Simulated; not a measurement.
# N vacancy in AlGaN₂: how the atoms around it move

An N vacancy in AlGaN₂, a crystal with space group P3m1: neutral, in a supercell of 71 atoms whose total spin moment was set to 1 μB. The atoms were relaxed with PBEsol.

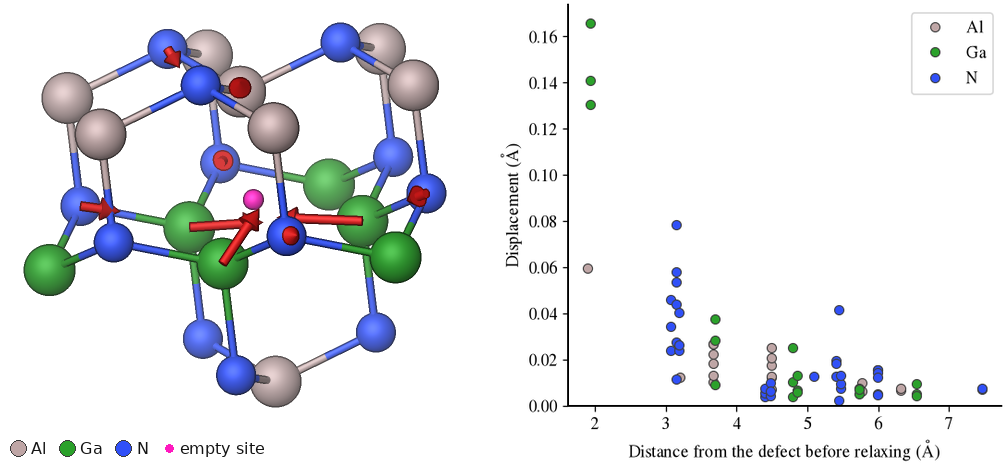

Left: the surroundings of the defect before relaxing, with arrows 9 times as long as the displacements. Right: how far each atom moves.

The nearest neighbours of the empty site are one Al and three Ga. Some of them move toward it and others away: Al from 1.90 Å to 1.93 Å; Ga from 1.93 Å to 1.79–1.86 Å. The largest displacement is 0.17 Å; beyond 4.7 Å, half the shortest distance between a defect and its periodic image, no atom moves by more than 0.05 Å.

Measured cost: 3 min on 4 threads of Arm Neoverse V1, shared host (relaxation of atoms, PBEsol, spin-polarised, Al18Ga18N35, 71 atoms, k-mesh 1×1×1, cutoff 420 eV).
